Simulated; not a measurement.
Run report: Hf, single-point calculation

Hf (P6₃/mmc, 2 atoms in the cell), computed with DFT, LDA, all-electron LAPW, scalar-relativistic, no spin polarisation.

The structure derives from an entry of the Crystallography Open Database. It belongs to a series of runs on one base structure; here: no spin polarisation, LAPW.

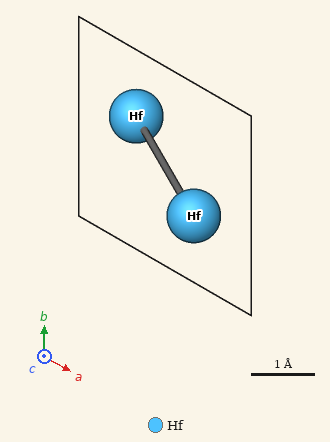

*The input geometry (ball-and-stick view of the cell of the calculation, along the c axis).*

Near neighbours in the crystal (not all of them lie inside the picture): Hf has 12 Hf at 3.13 to 3.20 Å.

### Input file
```yaml
crystal:
  lattice:
    - [3.1967, 0.0, 0.0]
    - [-1.59835, 2.7684234083, 0.0]
    - [0.0, 0.0, 5.0578]
  atoms:
    - { symbol: Hf, position: [0.3333333333, 0.6666666667, 0.25] }
    - { symbol: Hf, position: [0.6666666667, 0.3333333333, 0.75] }
kpoints:
  mp_grid: { grid: [12, 12, 7] }
scf:
  occupations: { method: fermi_dirac, width: 0.05 }
  lower_state_search: "off"
hamiltonian:
  xc: lda
  pseudopotentials: { kind: all_electron, lapw: { basis_error: 0.001 } }
output:
  forces: true
  stress: true
  eigenvalues: false
  populations: true
  dos: { projected: true, de: 0.1, e_range: [-8, 5] }
```

Machine: 1 thread of Arm Neoverse V1, 24 GiB of memory available, shared host.

Command:
```bash
dft run input.yaml --threads 1 --pin off --max-ram 3072MiB --backend cpu --events-out ev --progress --plain --runs-dir out
```

### What the program printed
```
settings of this run that can trade accuracy for cost: output.eigenvalues: false. Do not mix this run's numbers with those of runs without the same settings; the input reference describes each key
Hf: projections on atomic orbitals take those of the free atom 1s2 2s2 2p6 3s2 3p6 3d10 4s2 4p6 4d10 4f14 5s2 5p6 5d2 6s2, of charge +0.00 (hamiltonian.pseudopotentials.projection_atoms)
LAPW: plane waves up to 7.475 Å⁻¹, error target 1.0e-3 eV per atom; small_component_spin mean_spin; Hf in spheres of 1.565 Å, 36 of its electrons in bands, Dirac shells [] (how accurate: hamiltonian.pseudopotentials.lapw.basis_error, Limitations)
Engine: dft, aarch64-unknown-linux-gnu
Pseudopotentials: kind: all_electron
Pseudopotential: Hf, LAPW, valence charge 36, lapw/all_electron/scalar/gaussian/Hf, Koelling and Harmon's equation, gaussian nucleus
Functional definition: SPW92
  exchange = slater_x
  correlation = pw_c
Crystal: 2 atoms, lattice volume = 44.761 Å³
Basis set: ecut = 212.88267833412993 eV, 313 PW (Γ), exchange–correlation at level 2
Bands: 44, of which v1, the nominal top of the filled ones, is band 36 counted from 1 (35 counted from 0)
Symmetry: 24 space group operations
Space group: P63/mmc (ITA 194), of the structure as read, at distance tolerance 3.6e-5 Å
k-points: 76 of 1008
Non-local potential: Hf, projectors of the file, none
Initial density: superposition of atomic densities (chi_scale 0.1, normalization cell)
Initial wavefunctions: plane waves of lowest kinetic energy (no species holds an atomic orbital)
Functional: x = slater, c = lda
iter 1 solved again at ethr=2.80e-4 eV; its pass at ethr=1.00e-1 eV (dr2=2.02e-1 eV) is discarded
SCF iter   1: F=—  HF=-820012.022825 eV  |F-HF|=—  |Δ(HF+E_count)|=         —  Δρ=2.25e-2  dr2=2.02e-1  ethr=2.80e-4  ⟨swp⟩=2.6  Hψ=20748  notcnv=0
preconditioner: auto → Kerker (q_TF=auto, 2.953 Å⁻¹)  [metal: Δε(μ)=0.008 eV  Ē_g=17.899 eV  σ=0.050 eV  W_gap=0.04  n_scr=22 (ndim 8)  ℏωp=38.5 eV  f_vac=0.000  D(μ)=1.41/eV (n_scr^D=8)]
SCF iter   2: F=—  HF=-820011.820810 eV  |F-HF|=—  |Δ(HF+E_count)|=   2.02e-1  Δρ=1.36e-2  dr2=8.62e-2  ethr=2.80e-4  ⟨swp⟩=2.0  Hψ=10564  notcnv=0
SCF iter   3: F=—  HF=-820011.785337 eV  |F-HF|=—  |Δ(HF+E_count)|=   3.55e-2  Δρ=9.84e-3  dr2=4.72e-2  ethr=1.20e-4  ⟨swp⟩=2.0  Hψ=9986  notcnv=0
SCF iter   4: F=—  HF=-820011.765883 eV  |F-HF|=—  |Δ(HF+E_count)|=   1.95e-2  Δρ=5.28e-3  dr2=1.52e-2  ethr=6.56e-5  ⟨swp⟩=2.0  Hψ=9444  notcnv=0
iter 5 solved again at ethr=9.60e-7 eV; its pass at ethr=2.11e-5 eV (dr2=6.91e-4 eV) is discarded
SCF iter   5: F=—  HF=-820011.764544 eV  |F-HF|=—  |Δ(HF+E_count)|=         —  Δρ=1.09e-3  dr2=6.90e-4  ethr=9.60e-7  ⟨swp⟩=2.0  Hψ=16802  notcnv=0
the basis was enlarged: its passes take 88.3 KiB over the memory plan, 1 of 1 planned eigensolver slots
SCF iter   6: F=—  HF=-820011.764567 eV  |F-HF|=—  |Δ(HF+E_count)|=   2.33e-5  Δρ=3.64e-4  dr2=6.89e-5  ethr=9.59e-7  ⟨swp⟩=2.0  Hψ=9997  notcnv=0
SCF iter   7: F=—  HF=-820011.764565 eV  |F-HF|=—  |Δ(HF+E_count)|=   2.18e-6  Δρ=9.70e-5  dr2=6.10e-6  ethr=9.56e-8  ⟨swp⟩=2.0  Hψ=9997  notcnv=0
SCF iter   8: F=—  HF=-820011.764565 eV  |F-HF|=—  |Δ(HF+E_count)|=   7.50e-7  Δρ=2.38e-5  dr2=2.98e-7  ethr=8.47e-9  ⟨swp⟩=2.0  Hψ=9997  notcnv=0
SCF iter   9: F=-820011.764565 eV  HF=-820011.764565 eV  |F-HF|=5.01e-9  |Δ(HF+E_count)|=   5.13e-8  Δρ=6.22e-6  dr2=1.81e-8  ethr=4.14e-10  ⟨swp⟩=2.0  Hψ=9999  notcnv=0
SCF 1 converged in 9 iterations: F = -820011.764565 eV  dr2 = 1.81e-8
SCF converged after 9 iterations
Free energy (F): -820011.764565 eV
Harris-Foulkes:  -820011.764565 eV  (|F-HF|=5.01e-9)
Internal energy: -820011.750449 eV  (E = F + TS)
E sigma→0 (E₀):  -820011.757507 eV
Entropy (-TS):   -0.014116 eV (-7.058 meV/atom)
Fermi energy:    19.877177 eV
--- Per-component energies (eV) ---
  E_band       = -3551.708232
  E_kinetic    = 912168.786861
  E_xc         = -16336.908604
  E_electrostatic = -1715843.628706  (all electrons and nuclei)
  E_smearing   = -0.014116  (= −TS)
  E_closure    = 0.000000  (closes the sum)
  E_atoms      = -819995.551915  (free atoms, spherical and without spin; not in F)
  Σ components = -820011.764565   (vs F -820011.764565, Δ=0.00e0)
  Basis errors (estimates in eV, not in F): energy 2.3e-4 per atom: plane waves 1.9e-4 (1.0e-4 summed), levels above the bands 2.4e-69, relativity 7.6e-9, radial functions 3.9e-5, core shells 1.8e-7; eigenvalues (radial functions only) 8.3e-7; not estimated: angular momenta, meshes, grids; target (lapw.basis_error) 1.0e-3; muffin-tin radii Hf 1.565 Å
--- Forces (eV/Å), atoms counted from 1 ---
  atom   1  Hf     0.00000000    -0.00000000    -0.00000000
  atom   2  Hf    -0.00000000     0.00000000     0.00000000
  max |Σ_I F_I| component: 3.70e-17 eV/Å
--- Stress (GPa, compression-positive) ---
       -7.509965      -0.000000      -0.000000
        0.000000      -7.509965      -0.000000
       -0.000000      -0.000000      -7.723720
  P = ⅓ Tr σ = -7.5812 GPa (-75.812 kbar)
--- Band table (eV; the first three rows and the last of 76) ---
  k-point 0: bands = ["-181.0991", "-181.0991", "-181.0991", "-181.0991", "-181.0948", "-181.0948", "-181.0726", "-181.0726", "-181.0726", "-181.0726", "-42.0275", "-41.9558", "-11.1688", "-10.4259", "-10.4259", "-10.2962", "-10.2962", "-10.2932", "7.9548", "7.9859", "7.9874", "7.9874", "7.9897", "7.9897", "7.9928", "7.9996", "7.9996", "8.0096", "8.0279", "8.0279", "8.0670", "8.0706", "12.5304", "16.1571", "20.6396", "20.9803", "20.9803", "21.2603", "21.7905", "21.7905", "22.4149", "22.4149", "25.1203", "25.1203"]
  k-point 1: bands = ["-181.0991", "-181.0991", "-181.0991", "-181.0991", "-181.0948", "-181.0948", "-181.0726", "-181.0726", "-181.0726", "-181.0726", "-42.0239", "-41.9593", "-11.1282", "-10.4196", "-10.4196", "-10.3396", "-10.3027", "-10.3027", "7.9553", "7.9778", "7.9778", "7.9882", "7.9887", "7.9940", "7.9940", "8.0020", "8.0020", "8.0104", "8.0312", "8.0312", "8.0672", "8.0704", "12.7185", "16.0619", "20.3625", "20.8771", "20.8771", "21.1021", "21.6393", "21.6393", "22.7178", "22.7178", "25.1886", "25.1886"]
  k-point 2: bands = ["-181.0991", "-181.0991", "-181.0991", "-181.0991", "-181.0948", "-181.0948", "-181.0726", "-181.0726", "-181.0726", "-181.0726", "-42.0140", "-41.9693", "-11.0131", "-10.4679", "-10.4017", "-10.4017", "-10.3208", "-10.3208", "7.9576", "7.9715", "7.9715", "7.9800", "7.9837", "7.9837", "7.9941", "8.0101", "8.0157", "8.0157", "8.0350", "8.0350", "8.0677", "8.0699", "13.2559", "15.6853", "19.9392", "20.6943", "20.7575", "20.7575", "21.3063", "21.3063", "23.4034", "23.4034", "25.1983", "25.1983"]
  k-point 75: bands = ["-181.0991", "-181.0991", "-181.0991", "-181.0991", "-181.0948", "-181.0948", "-181.0726", "-181.0726", "-181.0726", "-181.0726", "-41.9510", "-41.9510", "-10.9602", "-10.9602", "-10.7877", "-10.7253", "-10.4387", "-10.4387", "7.9797", "7.9876", "7.9876", "7.9902", "7.9966", "7.9966", "8.0012", "8.0067", "8.0067", "8.0095", "8.0101", "8.0101", "8.0491", "8.0491", "18.0878", "18.0878", "18.3466", "18.5039", "19.7363", "19.7363", "22.0830", "22.6676", "24.8840", "24.8840", "27.8755", "27.8755"]
--- Löwdin populations: 2 sites ---
  site symbol       q [e]
     0     Hf     71.9358
     1     Hf     71.9358
  spilling = 0.000891 (of n_electrons = 144.000000)
settings of this run that can trade accuracy for cost: output.eigenvalues: false. Do not mix this run's numbers with those of runs without the same settings; the input reference describes each key
```

### File populations.tsv
```
# site	symbol	l	j	q
# orbitals = lowdin
# n_electrons = 144.000000
# spilling = 0.000891
# projection_atom_Hf: 1s2 2s2 2p6 3s2 3p6 3d10 4s2 4p6 4d10 4f14 5s2 5p6 5d2 6s2
0	Hf	0_1S	-	1.999999
0	Hf	0_2S	-	1.999979
0	Hf	0_3S	-	1.999752
0	Hf	0_4S	-	1.997393
0	Hf	0_5S	-	1.957802
0	Hf	0_6S	-	0.844585
0	Hf	1_2P	-	6.000000
0	Hf	1_3P	-	5.999994
0	Hf	1_4P	-	5.999871
0	Hf	1_5P	-	5.978045
0	Hf	2_3D	-	9.999997
0	Hf	2_4D	-	9.999956
0	Hf	2_5D	-	3.161511
0	Hf	3_4F	-	13.996950
1	Hf	0_1S	-	1.999999
1	Hf	0_2S	-	1.999979
1	Hf	0_3S	-	1.999752
1	Hf	0_4S	-	1.997393
1	Hf	0_5S	-	1.957802
1	Hf	0_6S	-	0.844585
1	Hf	1_2P	-	6.000000
1	Hf	1_3P	-	5.999994
1	Hf	1_4P	-	5.999871
1	Hf	1_5P	-	5.978045
1	Hf	2_3D	-	9.999997
1	Hf	2_4D	-	9.999956
1	Hf	2_5D	-	3.161511
1	Hf	3_4F	-	13.996950
```

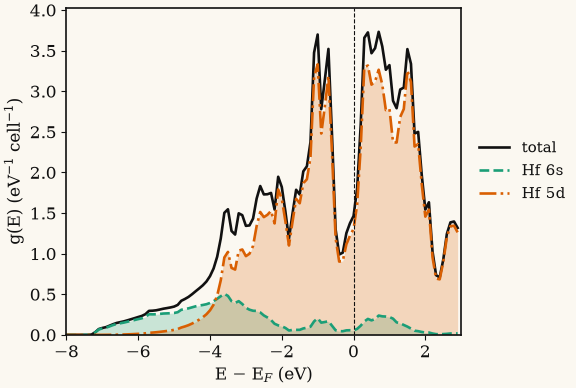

*Density of states (projected on atomic shells), with energies from the Fermi level.*

There are states at the Fermi level: a metal at this level of theory.

### Results in brief

| quantity | value |
| --- | --- |
| outcome | converged |
| space group (tolerance 0.01 Å) | P6₃/mmc (194) |
| electrons in bands (core shells apart) | 72 |
| free energy | −820011.7646 eV |
| Fermi energy | 19.877 eV |
| pressure | −7.58 GPa |
| electronic character | metal |
| largest force (length of the vector) | under 0.001 eV/Å |
| wall time | 30 s |
| peak memory | 0.41 GiB |

### Remarks

Spin–orbit coupling is left out, which matters for Hf. The cell is under a tension of 7.6 GPa at this level, so it is not at its equilibrium volume.
